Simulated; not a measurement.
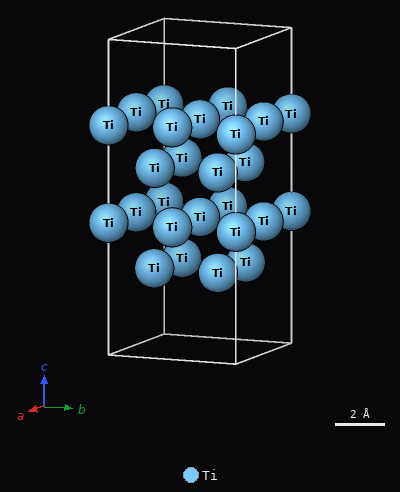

Fig. 1: The input geometry (spheres-only view of the cell of the calculation, with the vacuum cut short, seen slightly off an axis). An atom can appear more than once, as a periodic image.

**Ti: single-point calculation (part 1 of 2)**

Ti (slab, 16 atoms in the cell), computed with DFT PBE, scalar-relativistic, plane waves, PAW, spin-polarised.

The structure derives from an entry of the Crystallography Open Database. It belongs to a series of runs on one base structure; here: the slab alone at its places under the adsorbate. Figures and captions count atoms from 1; the log counts them from 0 in places.

### The input
```yaml
crystal:
  lattice:
    - [5.74170706, 0.0, 0.0]
    - [0.0, 5.74170706, 0.0]
    - [0.0, 0.0, 26.89000018]
  atoms:
    - { symbol: Ti, position: [0.25, 0.25, 0.3346969111], spin: -0.45 }
    - { symbol: Ti, position: [0.25, 0.75, 0.3346969111], spin: -0.45 }
    - { symbol: Ti, position: [0.75, 0.25, 0.3346969111], spin: -0.45 }
    - { symbol: Ti, position: [0.75, 0.75, 0.3346969111], spin: -0.45 }
    - { symbol: Ti, position: [0.0, 0.0, 0.4101896581] }
    - { symbol: Ti, position: [0.0, 0.5, 0.4101896581] }
    - { symbol: Ti, position: [0.5, 0.0, 0.4101896581] }
    - { symbol: Ti, position: [0.5, 0.5, 0.4101896581] }
    - { symbol: Ti, position: [0.2527847267, 0.2527847267, 0.4909919806] }
    - { symbol: Ti, position: [0.2527847267, 0.7472152733, 0.4909919806] }
    - { symbol: Ti, position: [0.7472152733, 0.2527847267, 0.4909919806] }
    - { symbol: Ti, position: [0.7472152733, 0.7472152733, 0.4909919806] }
    - { symbol: Ti, position: [0.0, 0.0, 0.5619461132] }
    - { symbol: Ti, position: [0.0, 0.5, 0.5659109491] }
    - { symbol: Ti, position: [0.5, 0.0, 0.5659109491] }
    - { symbol: Ti, position: [0.5, 0.5, 0.5621572411] }
basis:
  ecutwfc: 420.0
  fft_grid_basis: typed
kpoints:
  mp_grid: { grid: [5, 5, 1] }
hamiltonian:
  xc: pbe
  pseudopotentials: { kind: paw }
scf:
  occupations: { method: gaussian, width: 0.1 }
output:
  forces: true
  eigenvalues: true
  populations: true
  write_density: true
  volumetric_format: npy
efield:
  axis: 3
  dipole_correction: true
  ramp_width: 0.04
magnetization:
  spin_polarized: true
```

Hardware: 4 threads of Arm Neoverse V2, 24 GiB of memory available, shared host.

Command:
```bash
dft run input.yaml --threads 4 --pin off --max-ram 8847MiB --backend cpu --events-out ev --progress --plain --runs-dir out
```

### What the program printed
```
Engine: dft, aarch64-unknown-linux-gnu
Pseudopotentials: kind: paw
Pseudopotential: Ti, paw, valence charge 12, recommended cutoff 420 eV (normal), Ti.paw
Functional definition: PBE
  parameter kappa = 0.804
  parameter beta = 0.06672455060314922
  exchange = pbe_x(kappa = kappa, mu = beta*pi^2/3)
  correlation = pbe_c(beta = beta)
Crystal: 16 atoms, lattice volume = 886.488 Å³
Basis set: ecut = 420 eV, 17413 PW (Γ), exchange–correlation on 80×80×360 points (8 copies of the dense FFT grid, shifted against one another)
Bands: 117, of which v1, the nominal top of the filled ones, is band 96 counted from 1 (95 counted from 0)
Symmetry: 8 space group operations
k-points: 6 of 25
Non-local potential: Ti, projectors of the file, l = 0: 3, l = 1: 2, l = 2: 3, l = 3: 1
PAW form: soft (Blöchl's): semilocal exchange-correlation on the pseudo side does not see the compensation charge
PAW one-centre angular grid: Ti, 590 points (default); XC on 64 Gauss nodes
Initial density: superposition of atomic densities (neutral atoms: chi_scale 0, normalization atom)
Starting moments: Σ|m| = 1.8 μB on 4 of 16 sites
Initial wavefunctions: pseudopotential atomic-orbital guess
Functional: x = pbe(κ = 0.804, μ = 0.2195149727645171), c = pbe(β = 0.06672455060314922)
SCF iter   1: F=—  HF=-40004.735174 eV  |F-HF|=—  |Δ(HF+E_count)|=         —  Δρ=2.87e-2 (↑2.37e-2 ↓2.87e-2)  dr2=2.23e2  dr2_m=2.46e-1  M=-0.383 μB ∫|m|=0.573 μB  β_m=0.38  ethr=3.10e-3  p=0.000 e·Å  D=6.77e-7 V/Å  ΔV_dip=-0.00 eV  dr2_dipole=1.16e-1  V_vac-E_F(+/−)=8.20/8.20 eV  ⟨swp⟩=8.8  Hψ=6860  notcnv=0
Mixer restart at iter 1: flushing history
efield: sawtooth ramp at fractional position 0.9303 (placed from the atoms, in the widest stretch of the axis that holds none; the zero of the levels goes with the place), width 0.0400; the density the first Hamiltonian is built on has a dipole p = 0.000 e·Å; the dipole correction subtracts the counter field D = 6.77e-7 V/Å, which shifts the + side's vacuum level by -0.00 eV against the − side's; the planar-averaged density in the ramp window peaks in size at 3.7e-6 e/Å³
preconditioner: auto → LDOS  [metal: Δε(μ)=0.022 eV  Ē_g=2.785 eV  σ=0.100 eV  W_gap=0.12  n_scr=130 (ndim 8)  ℏωp=10.0 eV  f_vac=0.599  D(μ)=24.23/eV (n_scr^D=150)]
spin=Collinear: LDOS preconditioning applied to the charge; magnetization (m = ρ↑ − ρ↓) channel mixes plain (no charge-response kernel on spin).
SCF iter   2: F=—  HF=-39989.404060 eV  |F-HF|=—  |Δ(HF+E_count)|=    1.53e1  Δρ=1.46e-2 (↑1.14e-2 ↓1.46e-2)  dr2=5.00e1  dr2_m=9.83e-2  M=-0.357 μB ∫|m|=0.542 μB  β_m=0.43  ethr=3.10e-3  p=0.023 e·Å  D=4.75e-3 V/Å  ΔV_dip=-0.13 eV  dr2_dipole=2.93e-1  V_vac-E_F(+/−)=4.96/5.08 eV  ⟨swp⟩=5.0  Hψ=2949  notcnv=0  defer=127
density mixer auto → msr1: a metal under ldos (density of states about μ 3.09 of a free-electron gas's, 130 screened modes)
SCF iter   3: F=—  HF=-39988.919825 eV  |F-HF|=—  |Δ(HF+E_count)|=   4.84e-1  Δρ=1.10e-2 (↑1.07e-2 ↓1.10e-2)  dr2=5.30e1  dr2_m=1.91e-2  M=-0.156 μB ∫|m|=0.376 μB  β_m=0.45  ethr=3.10e-3  p=0.029 e·Å  D=5.86e-3 V/Å  ΔV_dip=-0.16 eV  dr2_dipole=1.08e0  V_vac-E_F(+/−)=2.41/2.57 eV  ⟨swp⟩=4.3  Hψ=2574  notcnv=0  defer=123
SCF iter   4: F=—  HF=-39987.014075 eV  |F-HF|=—  |Δ(HF+E_count)|=    1.91e0  Δρ=5.09e-3 (↑4.99e-3 ↓5.09e-3)  dr2=9.41e0  dr2_m=5.02e-3  M=-0.361 μB ∫|m|=0.510 μB  β_m=0.58  ethr=3.10e-3  p=0.007 e·Å  D=1.49e-3 V/Å  ΔV_dip=-0.04 eV  dr2_dipole=8.29e-1  V_vac-E_F(+/−)=3.67/3.71 eV  ⟨swp⟩=4.0  Hψ=2181  notcnv=0  defer=93
SCF iter   5: F=—  HF=-39987.123224 eV  |F-HF|=—  |Δ(HF+E_count)|=   1.09e-1  Δρ=4.21e-3 (↑4.21e-3 ↓4.14e-3)  dr2=8.12e0  dr2_m=9.75e-4  M=-0.603 μB ∫|m|=0.754 μB  β_m=0.52  ethr=3.10e-3  p=-0.026 e·Å  D=-5.33e-3 V/Å  ΔV_dip=0.14 eV  dr2_dipole=6.32e-1  V_vac-E_F(+/−)=4.70/4.56 eV  ⟨swp⟩=3.1  Hψ=2047  notcnv=0  defer=91
SCF iter   6: F=—  HF=-39987.072722 eV  |F-HF|=—  |Δ(HF+E_count)|=   5.05e-2  Δρ=3.31e-3 (↑3.31e-3 ↓3.17e-3)  dr2=5.04e0  dr2_m=2.35e-3  M=-0.708 μB ∫|m|=0.875 μB  β_m=0.49  ethr=3.10e-3  p=-0.022 e·Å  D=-4.59e-3 V/Å  ΔV_dip=0.12 eV  dr2_dipole=3.41e-1  V_vac-E_F(+/−)=4.62/4.50 eV  ⟨swp⟩=1.0  Hψ=1530  notcnv=0  defer=91
SCF iter   7: F=—  HF=-39986.957065 eV  |F-HF|=—  |Δ(HF+E_count)|=   1.16e-1  Δρ=1.77e-3 (↑1.77e-3 ↓1.64e-3)  dr2=1.14e0  dr2_m=6.87e-3  M=-0.934 μB ∫|m|=1.218 μB  β_m=0.74  ethr=2.62e-3  p=-0.013 e·Å  D=-2.61e-3 V/Å  ΔV_dip=0.07 eV  dr2_dipole=4.30e-2  V_vac-E_F(+/−)=4.39/4.32 eV  ⟨swp⟩=1.2  Hψ=1406  notcnv=0  defer=91
SCF iter   8: F=—  HF=-39986.950615 eV  |F-HF|=—  |Δ(HF+E_count)|=   6.45e-3  Δρ=1.43e-3 (↑1.43e-3 ↓1.14e-3)  dr2=2.10e-1  dr2_m=1.15e-2  M=-1.380 μB ∫|m|=1.983 μB  β_m=0.61  ethr=5.95e-4  p=0.002 e·Å  D=4.45e-4 V/Å  ΔV_dip=-0.01 eV  dr2_dipole=7.82e-2  V_vac-E_F(+/−)=4.09/4.10 eV  ⟨swp⟩=3.0  Hψ=1842  notcnv=0  defer=91
SCF iter   9: F=—  HF=-39987.034455 eV  |F-HF|=—  |Δ(HF+E_count)|=   8.38e-2  Δρ=2.21e-3 (↑1.95e-3 ↓2.21e-3)  dr2=1.75e0  dr2_m=1.25e-2  M=-1.627 μB ∫|m|=2.659 μB  β_m=0.37  ethr=1.09e-4  p=-0.023 e·Å  D=-4.72e-3 V/Å  ΔV_dip=0.13 eV  dr2_dipole=2.32e-1  V_vac-E_F(+/−)=4.44/4.31 eV  ⟨swp⟩=3.2  Hψ=2054  notcnv=0  defer=91  recentre
SCF iter  10: F=—  HF=-39986.981011 eV  |F-HF|=—  |Δ(HF+E_count)|=   5.34e-2  Δρ=1.25e-3 (↑1.25e-3 ↓8.84e-4)  dr2=8.08e-2  dr2_m=8.72e-3  M=-1.670 μB ∫|m|=2.930 μB  β_m=0.12  ethr=1.09e-4  p=-0.002 e·Å  D=-3.57e-4 V/Å  ΔV_dip=0.01 eV  dr2_dipole=3.87e-2  V_vac-E_F(+/−)=4.11/4.10 eV  ⟨swp⟩=3.1  Hψ=1996  notcnv=0  defer=91
SCF iter  11: F=—  HF=-39986.995117 eV  |F-HF|=—  |Δ(HF+E_count)|=   1.41e-2  Δρ=1.17e-3 (↑1.17e-3 ↓7.99e-4)  dr2=1.13e-1  dr2_m=5.25e-3  M=-1.652 μB ∫|m|=3.562 μB  β_m=0.29  ethr=4.21e-5  p=-0.007 e·Å  D=-1.48e-3 V/Å  ΔV_dip=0.04 eV  dr2_dipole=4.44e-2  V_vac-E_F(+/−)=4.10/4.06 eV  ⟨swp⟩=2.1  Hψ=1792  notcnv=0  defer=91
SCF iter  12: F=—  HF=-39987.008617 eV  |F-HF|=—  |Δ(HF+E_count)|=   1.35e-2  Δρ=1.55e-3 (↑1.55e-3 ↓1.54e-3)  dr2=3.01e-2  dr2_m=1.71e-2  M=-1.592 μB ∫|m|=5.362 μB  β_m=0.60  ethr=4.21e-5  p=-0.026 e·Å  D=-5.29e-3 V/Å  ΔV_dip=0.14 eV  dr2_dipole=8.47e-3  V_vac-E_F(+/−)=4.15/4.00 eV  ⟨swp⟩=4.2  Hψ=2355  notcnv=0  defer=91
SCF iter  13: F=—  HF=-39987.004221 eV  |F-HF|=—  |Δ(HF+E_count)|=   4.40e-3  Δρ=1.12e-3 (↑1.12e-3 ↓9.46e-4)  dr2=1.16e-2  dr2_m=7.99e-3  M=-1.293 μB ∫|m|=3.942 μB  β_m=0.57  ethr=1.57e-5  p=-0.019 e·Å  D=-3.87e-3 V/Å  ΔV_dip=0.10 eV  dr2_dipole=1.91e-3  V_vac-E_F(+/−)=4.11/4.00 eV  ⟨swp⟩=4.5  Hψ=2996  notcnv=0  defer=92
SCF iter  14: F=-39987.029569 eV  HF=-39987.023081 eV  |F-HF|=6.49e-3  |Δ(HF+E_count)|=   1.89e-2  Δρ=8.65e-4 (↑8.35e-4 ↓8.65e-4)  dr2=2.39e-3  dr2_m=5.27e-3  M=-1.316 μB ∫|m|=4.693 μB  β_m=0.78  ethr=6.05e-6  p=-0.022 e·Å  D=-4.45e-3 V/Å  ΔV_dip=0.12 eV  dr2_dipole=3.57e-4  V_vac-E_F(+/−)=4.11/3.99 eV  ⟨swp⟩=3.8  Hψ=2227  notcnv=0  defer=89
SCF iter  15: F=-39987.025877 eV  HF=-39987.039459 eV  |F-HF|=1.36e-2  |Δ(HF+E_count)|=   1.64e-2  Δρ=9.26e-4 (↑7.67e-4 ↓9.26e-4)  dr2=1.44e-2  dr2_m=5.13e-3  M=-1.117 μB ∫|m|=5.477 μB  β_m=0.89  ethr=1.24e-6  p=-0.017 e·Å  D=-3.52e-3 V/Å  ΔV_dip=0.09 eV  dr2_dipole=5.09e-3  V_vac-E_F(+/−)=4.06/3.97 eV  ⟨swp⟩=4.2  Hψ=3246  notcnv=0  defer=86  recentre
SCF iter  16: F=-39987.040628 eV  HF=-39987.043423 eV  |F-HF|=2.80e-3  |Δ(HF+E_count)|=   3.96e-3  Δρ=6.36e-4 (↑5.78e-4 ↓6.36e-4)  dr2=5.69e-3  dr2_m=2.26e-3  M=-0.918 μB ∫|m|=5.381 μB  β_m=0.82  ethr=1.24e-6  p=-0.009 e·Å  D=-1.88e-3 V/Å  ΔV_dip=0.05 eV  dr2_dipole=1.33e-3  V_vac-E_F(+/−)=4.04/3.99 eV  ⟨swp⟩=3.5  Hψ=2831  notcnv=0  defer=86
SCF iter  17: F=-39987.050547 eV  HF=-39987.051540 eV  |F-HF|=9.93e-4  |Δ(HF+E_count)|=         —  Δρ=2.85e-4 (↑2.85e-4 ↓2.37e-4)  dr2=1.04e-3  dr2_m=4.39e-4  M=-0.540 μB ∫|m|=5.859 μB  β_m=0.82  ethr=1.24e-6  p=0.000 e·Å  D=9.62e-5 V/Å  ΔV_dip=-0.00 eV  dr2_dipole=1.83e-4  V_vac-E_F(+/−)=3.99/3.99 eV  ⟨swp⟩=4.0  Hψ=3188  notcnv=0  defer=87
SCF iter  18: F=—  HF=-39987.051774 eV  |F-HF|=—  |Δ(HF+E_count)|=   2.33e-4  Δρ=7.89e-5 (↑7.25e-5 ↓7.89e-5)  dr2=9.35e-5  dr2_m=3.29e-5  M=-0.421 μB ∫|m|=5.919 μB  β_m=0.91  ethr=5.40e-7  p=0.004 e·Å  D=7.24e-4 V/Å  ΔV_dip=-0.02 eV  dr2_dipole=1.69e-5  V_vac-E_F(+/−)=3.97/3.99 eV  ⟨swp⟩=3.2  Hψ=2644  notcnv=0  defer=87
SCF iter  19: F=—  HF=-39987.051844 eV  |F-HF|=—  |Δ(HF+E_count)|=   6.99e-5  Δρ=5.44e-5 (↑5.44e-5 ↓5.06e-5)  dr2=9.04e-5  dr2_m=1.37e-5  M=-0.402 μB ∫|m|=5.932 μB  β_m=0.92  ethr=4.87e-8  p=0.004 e·Å  D=7.33e-4 V/Å  ΔV_dip=-0.02 eV  dr2_dipole=1.46e-5  V_vac-E_F(+/−)=3.97/3.99 eV  ⟨swp⟩=3.6  Hψ=2974  notcnv=0  defer=87
SCF iter  20: F=—  HF=-39987.051868 eV  |F-HF|=—  |Δ(HF+E_count)|=   2.44e-5  Δρ=3.24e-5 (↑2.21e-5 ↓3.24e-5)  dr2=2.14e-5  dr2_m=5.18e-6  M=-0.396 μB ∫|m|=5.926 μB  β_m=0.96  ethr=4.71e-8  p=0.003 e·Å  D=6.55e-4 V/Å  ΔV_dip=-0.02 eV  dr2_dipole=5.28e-6  V_vac-E_F(+/−)=3.98/3.99 eV  ⟨swp⟩=2.6  Hψ=2419  notcnv=0  defer=87
SCF iter  21: F=—  HF=-39987.051875 eV  |F-HF|=—  |Δ(HF+E_count)|=   7.03e-6  Δρ=1.93e-5 (↑1.93e-5 ↓1.49e-5)  dr2=5.54e-6  dr2_m=1.43e-6  M=-0.383 μB ∫|m|=5.929 μB  β_m=0.96  ethr=1.11e-8  p=0.003 e·Å  D=5.92e-4 V/Å  ΔV_dip=-0.02 eV  dr2_dipole=2.97e-7  V_vac-E_F(+/−)=3.98/3.99 eV  ⟨swp⟩=3.6  Hψ=2882  notcnv=0  defer=87
SCF iter  22: F=—  HF=-39987.051878 eV  |F-HF|=—  |Δ(HF+E_count)|=   2.75e-6  Δρ=1.01e-5 (↑1.01e-5 ↓7.06e-6)  dr2=1.66e-6  dr2_m=3.39e-7  M=-0.378 μB ∫|m|=5.924 μB  β_m=0.98  ethr=2.89e-9  p=0.003 e·Å  D=5.66e-4 V/Å  ΔV_dip=-0.02 eV  dr2_dipole=2.00e-8  V_vac-E_F(+/−)=3.98/3.99 eV  ⟨swp⟩=3.2  Hψ=2812  notcnv=0  defer=87
SCF iter  23: F=—  HF=-39987.051878 eV  |F-HF|=—  |Δ(HF+E_count)|=   5.70e-7  Δρ=5.21e-6 (↑4.74e-6 ↓5.21e-6)  dr2=3.25e-7  dr2_m=1.60e-7  M=-0.378 μB ∫|m|=5.922 μB  β_m=0.99  ethr=8.66e-10  p=0.003 e·Å  D=5.67e-4 V/Å  ΔV_dip=-0.02 eV  dr2_dipole=5.04e-8  V_vac-E_F(+/−)=3.98/3.99 eV  ⟨swp⟩=2.9  Hψ=2623  notcnv=0  defer=87
SCF iter  24: F=—  HF=-39987.051878 eV  |F-HF|=—  |Δ(HF+E_count)|=   1.93e-7  Δρ=3.20e-6 (↑2.84e-6 ↓3.20e-6)  dr2=1.78e-7  dr2_m=4.22e-8  M=-0.376 μB ∫|m|=5.921 μB  β_m=0.93  ethr=1.69e-10  p=0.003 e·Å  D=5.78e-4 V/Å  ΔV_dip=-0.02 eV  dr2_dipole=7.83e-10  V_vac-E_F(+/−)=3.98/3.99 eV  ⟨swp⟩=3.2  Hψ=3027  notcnv=0  defer=88
SCF iter  25: F=—  HF=-39987.051879 eV  |F-HF|=—  |Δ(HF+E_count)|=   6.73e-8  Δρ=1.35e-6 (↑1.35e-6 ↓1.10e-6)  dr2=2.62e-8  dr2_m=9.39e-9  M=-0.375 μB ∫|m|=5.921 μB  β_m=0.97  ethr=9.29e-11  p=0.003 e·Å  D=5.78e-4 V/Å  ΔV_dip=-0.02 eV  dr2_dipole=1.74e-14  V_vac-E_F(+/−)=3.98/3.99 eV  ⟨swp⟩=2.8  Hψ=2651  notcnv=0  defer=88
SCF iter  26: F=-39987.051879 eV  HF=-39987.051879 eV  |F-HF|=1.45e-9  |Δ(HF+E_count)|=   3.00e-8  Δρ=6.18e-7 (↑5.99e-7 ↓6.18e-7)  dr2=7.94e-9  dr2_m=1.75e-9  M=-0.374 μB ∫|m|=5.921 μB  ethr=1.36e-11  p=0.003 e·Å  D=5.79e-4 V/Å  ΔV_dip=-0.02 eV  dr2_dipole=1.59e-10  V_vac-E_F(+/−)=3.98/3.99 eV  ⟨swp⟩=17.2  Hψ=7067  notcnv=0
SCF 1 converged in 26 iterations: F = -39987.051879 eV  dr2 = 7.94e-9
  greatest PAW one-centre occupation: 0.999 electrons in one spin orbital (limit 2), on the Ti atom at site 9 (counted from 0), in its partial waves of l = 0
```

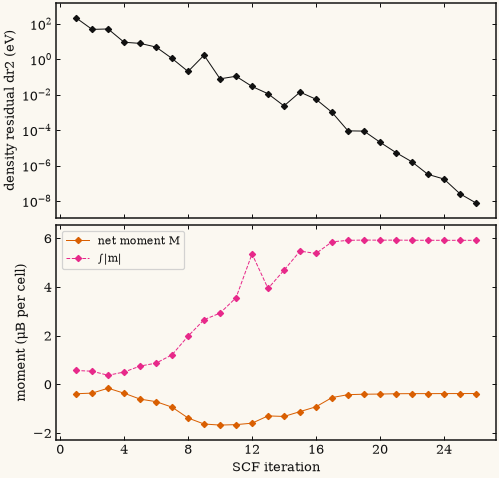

Fig. 2: Convergence of the self-consistent field: density residual dr2 and magnetic moment against the SCF iteration. The residual falls unevenly and jumps up by a factor of two or more 2 times on the way down. The net moment starts and ends at −0.4 μB per cell, with excursions between −1.7 and −0.2 on the way.
